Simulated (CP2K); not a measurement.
# S2O (SMILES O=S=S) at BLYP-D3(BJ)/DZVP-MOLOPT-SR-GTH (core potential)

Aim: the energy change on altering one bond length of S2O at BLYP-D3(BJ)/DZVP-MOLOPT-SR-GTH (core potential), from 2 runs. 

The results are computed with CP2K 2026.2.

1 further run of the same task is left out (set aside as unsound or not needed).

**What was measured.**

NIST CCCBDB quotes, for the gas: dipole moment 1.47 D.

The runs below are set against these values where they give the same quantity.

### 1 The molecule

The species is S2O (3 atoms), meant as a singlet with charge 0. SMILES: `O=S=S`. The coordinates come from a PBE0-D4/def2-TZVP relaxation.

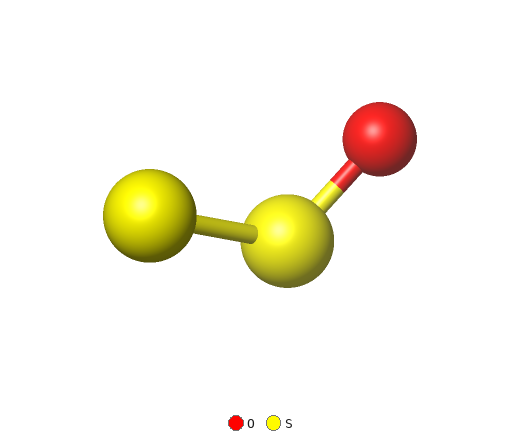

The structure, seen from a chosen angle (oxygen red, sulfur yellow).

### 2 A single-point energy at BLYP-D3(BJ)/DZVP-MOLOPT-SR-GTH (core potential)

job.inp

```
&FORCE_EVAL
 METHOD Quickstep
 &DFT
  BASIS_SET_FILE_NAME BASIS_MOLOPT
  POTENTIAL_FILE_NAME GTH_POTENTIALS
  &QS
   METHOD GPW
   EPS_DEFAULT 1.0E-10
  &END QS
  &MGRID
   CUTOFF 400
   REL_CUTOFF 50
   NGRIDS 4
  &END MGRID
  &POISSON
   PERIODIC NONE
   POISSON_SOLVER MULTIPOLE
  &END POISSON
  &SCF
   SCF_GUESS ATOMIC
   EPS_SCF 1.0E-06
   MAX_SCF 100
   ADDED_MOS 5
   &DIAGONALIZATION
    ALGORITHM STANDARD
   &END DIAGONALIZATION
   &MIXING
    METHOD PULAY_MIXING
    ALPHA 0.3
    NBUFFER 8
   &END MIXING
  &END SCF
  &XC
   &XC_FUNCTIONAL BLYP
   &END XC_FUNCTIONAL
   &VDW_POTENTIAL
    POTENTIAL_TYPE PAIR_POTENTIAL
    &PAIR_POTENTIAL
     TYPE DFTD3(BJ)
     PARAMETER_FILE_NAME dftd3.dat
     REFERENCE_FUNCTIONAL BLYP
     R_CUTOFF 15
    &END PAIR_POTENTIAL
   &END VDW_POTENTIAL
  &END XC
  &PRINT
   &MOMENTS
    PERIODIC F
    REFERENCE COM
    MAX_MOMENT 1
   &END MOMENTS
   &MO ON
    ENERGIES T
    OCCUPATION_NUMBERS T
    NDIGITS 6
    &EACH
     QS_SCF 0
    &END EACH
    ADD_LAST NUMERIC
   &END MO
   &HIRSHFELD OFF
   &END HIRSHFELD
  &END PRINT
 &END DFT
 &SUBSYS
  &CELL
   ABC 8.5 9.2 8.1
   PERIODIC NONE
  &END CELL
  &COORD
   O      0.451630     1.204020     0.493170
   S      0.529120    -0.205510     0.148940
   S     -0.980740    -0.998510    -0.642110
  &END COORD
  &TOPOLOGY
   &CENTER_COORDINATES
   &END CENTER_COORDINATES
  &END TOPOLOGY
  &KIND O
   BASIS_SET DZVP-MOLOPT-SR-GTH-q6
   POTENTIAL GTH-BLYP-q6
  &END KIND
  &KIND S
   BASIS_SET DZVP-MOLOPT-SR-GTH-q6
   POTENTIAL GTH-BLYP-q6
  &END KIND
 &END SUBSYS
&END FORCE_EVAL

&GLOBAL
 PROJECT job
 RUN_TYPE ENERGY
 PRINT_LEVEL MEDIUM
&END GLOBAL
```

Started as:

```console
$ OMP_NUM_THREADS=1 cp2k.psmp -i job.inp > job.out 2>&1
```

Output:

```text
CP2K| version string:                                       CP2K version 2026.2
[...]
 GLOBAL| Method name                                                        CP2K
[...]
 GLOBAL| Run type                                                         ENERGY
[...]
 DFT| Spin restricted Kohn-Sham (RKS) calculation                            RKS
 DFT| Multiplicity                                                             1
[...]
 DFT| Charge                                                                   0
[...]
 FUNCTIONAL| BECKE88:
 FUNCTIONAL| LYP:
[...]
 QS| Method:                                                                 GPW
[...]
 QS| Density cutoff [a.u.]:                                                200.0
[...]
 QS| Relative density cutoff [a.u.]:                                        25.0
[...]
                             - Atoms:                                          3
[...]
                             - Spherical basis functions:                     39
[...]
 Number of electrons:                                                         18
[...]
     1 NoMix/Diag. 0.30E+00    0.7     0.60944548       -36.4164343608 -3.64E+01
[...]
    15 Pulay/Diag. 0.30E+00    0.8     0.00000090       -36.3120332533 -2.82E-06
  *** SCF run converged in    15 steps ***
[...]
  Overlap energy of the core charge distribution:               0.00000022520962
  Self energy of the core charge distribution:                -90.07877545778484
  Core Hamiltonian energy:                                     22.87396874116766
  Hartree energy:                                              38.80832797389345
  Exchange-correlation energy:                                 -7.91005871059618
  Dispersion energy:                                           -0.00549602520697
  Total energy:                                               -36.31203325331727
[...]
                     Mulliken Population Analysis
 #  Atom  Element  Kind  Atomic population                           Net charge
       1     O        1          6.286185                             -0.286185
       2     S        2          5.632855                              0.367145
       3     S        2          6.080960                             -0.080960
 # Total charge                             18.000000                  0.000000
[...]
  Dipole moment [Debye]
    X=  0.3205071E+00 Y= -0.1475046E+01 Z= -0.2685843E+00  Total=      1.5331743
 ENERGY| Total FORCE_EVAL ( QS ) energy [hartree]            -36.312033253317267
[...]
```

Run time: 14 s. Hardware: 1 thread of Intel Xeon Platinum 8488C (Sapphire Rapids), shared host; peak memory 1 GiB.

### 3 The distorted shape at the same level

molecule.inp

```
&GLOBAL
    PROJECT molecule
    RUN_TYPE ENERGY
    PRINT_LEVEL MEDIUM
&END GLOBAL

&FORCE_EVAL
    METHOD QS
    &DFT
        BASIS_SET_FILE_NAME BASIS_MOLOPT
        POTENTIAL_FILE_NAME GTH_POTENTIALS
        CHARGE 0
        MULTIPLICITY 1
        &QS
            METHOD GPW
            EPS_DEFAULT 1.0E-10
        &END QS
        &MGRID
            CUTOFF 400
            REL_CUTOFF 50
            NGRIDS 4
        &END MGRID
        &POISSON
            PERIODIC NONE
            POISSON_SOLVER MULTIPOLE
        &END POISSON
        &SCF
            SCF_GUESS ATOMIC
            EPS_SCF 1.0E-06
            MAX_SCF 150
            ADDED_MOS 3
            &DIAGONALIZATION
                ALGORITHM STANDARD
            &END DIAGONALIZATION
            &MIXING
                METHOD PULAY_MIXING
                ALPHA 0.2
                NBUFFER 4
            &END MIXING
        &END SCF
        &XC
            &XC_FUNCTIONAL BLYP
            &END XC_FUNCTIONAL
            &VDW_POTENTIAL
                POTENTIAL_TYPE PAIR_POTENTIAL
                &PAIR_POTENTIAL
                    TYPE DFTD3(BJ)
                    PARAMETER_FILE_NAME dftd3.dat
                    REFERENCE_FUNCTIONAL BLYP
                    R_CUTOFF 15
                &END PAIR_POTENTIAL
            &END VDW_POTENTIAL
        &END XC
        &PRINT
            &MOMENTS
                PERIODIC F
                REFERENCE COM
                MAX_MOMENT 1
            &END MOMENTS
            &MO ON
                ENERGIES T
                OCCUPATION_NUMBERS T
                NDIGITS 6
                &EACH
                    QS_SCF 0
                &END EACH
                ADD_LAST NUMERIC
            &END MO
            &HIRSHFELD OFF
            &END HIRSHFELD
        &END PRINT
    &END DFT
    &SUBSYS
        &CELL
            ABC [angstrom] 8.5 9.9 8.3
            PERIODIC NONE
        &END CELL
        &COORD
            O      0.412887     1.908753     0.665277
            S      0.529120    -0.205510     0.148940
            S     -0.980740    -0.998510    -0.642110
        &END COORD
        &TOPOLOGY
            &CENTER_COORDINATES
            &END CENTER_COORDINATES
        &END TOPOLOGY
        &KIND O
            BASIS_SET DZVP-MOLOPT-SR-GTH-q6
            POTENTIAL GTH-BLYP-q6
        &END KIND
        &KIND S
            BASIS_SET DZVP-MOLOPT-SR-GTH-q6
            POTENTIAL GTH-BLYP-q6
        &END KIND
    &END SUBSYS
&END FORCE_EVAL
```

Started as:

```console
$ OMP_NUM_THREADS=1 cp2k.psmp -i molecule.inp > molecule.out 2>&1
```

Output:

```text
CP2K| version string:                                       CP2K version 2026.2
[...]
 GLOBAL| Method name                                                        CP2K
[...]
 GLOBAL| Run type                                                         ENERGY
[...]
 DFT| Spin restricted Kohn-Sham (RKS) calculation                            RKS
 DFT| Multiplicity                                                             1
[...]
 DFT| Charge                                                                   0
[...]
 FUNCTIONAL| BECKE88:
 FUNCTIONAL| LYP:
[...]
 QS| Method:                                                                 GPW
[...]
 QS| Density cutoff [a.u.]:                                                200.0
[...]
 QS| Relative density cutoff [a.u.]:                                        25.0
[...]
                             - Atoms:                                          3
[...]
                             - Spherical basis functions:                     39
[...]
 Number of electrons:                                                         18
[...]
     1 NoMix/Diag. 0.20E+00    0.7     0.65322735       -36.1435696856 -3.61E+01
[...]
    28 Pulay/Diag. 0.20E+00    0.8     0.00000083       -36.1991087467  2.94E-06
  *** SCF run converged in    28 steps ***
[...]
  Overlap energy of the core charge distribution:               0.00000002245079
  Self energy of the core charge distribution:                -90.07877545778484
  Core Hamiltonian energy:                                     22.14232609805539
  Hartree energy:                                              39.41018471444673
  Exchange-correlation energy:                                 -7.66765449961680
  Dispersion energy:                                           -0.00518962427918
  Total energy:                                               -36.19910874672791
[...]
                     Mulliken Population Analysis
 #  Atom  Element  Kind  Atomic population                           Net charge
       1     O        1          6.373862                             -0.373862
       2     S        2          5.688142                              0.311858
       3     S        2          5.937996                              0.062004
 # Total charge                             18.000000                  0.000000
[...]
  Dipole moment [Debye]
    X= -0.4032133E+00 Y= -0.3570525E+01 Z= -0.1108347E+01  Total=      3.7602739
 ENERGY| Total FORCE_EVAL ( QS ) energy [hartree]            -36.199108746727909
[...]
```

Run time: 25 s. Hardware: 1 thread of Intel Xeon Platinum 8488C (Sapphire Rapids), shared host; peak memory 0.85 GiB.

### 4 What came out

Level: BLYP-D3(BJ)/DZVP-MOLOPT-SR-GTH (core potential).

```
                                                         quantity          value
                                        first shape: total energy   -36.31203 Eh
                                       first shape: dipole moment         1.53 D
                                         first shape: HOMO energy       -6.37 eV
                                         first shape: LUMO energy       -4.18 eV
                                       first shape: HOMO–LUMO gap        2.20 eV
                                   first shape: dispersion energy  -14.43 kJ/mol
                                    distorted shape: total energy   -36.19911 Eh
                                   distorted shape: dipole moment         3.76 D
                                     distorted shape: HOMO energy       -5.81 eV
                                     distorted shape: LUMO energy       -5.43 eV
                                   distorted shape: HOMO–LUMO gap        0.38 eV
                               distorted shape: dispersion energy  -13.63 kJ/mol
energy change with the O1–S2 bond stretched from 1.453 to 2.180 Å       3.073 eV
```

With the O1–S2 bond stretched from 1.453 to 2.180 Å the energy rises by 3.07 eV (296 kJ/mol). The first shape isn't relaxed at this level, so the change isn't measured from a minimum. A restricted reference can't describe the breaking bond well at this length. Experiment gives 1.47 D for the dipole moment (NIST CCCBDB), so the computed value is 0.06 D (4 %) too high.
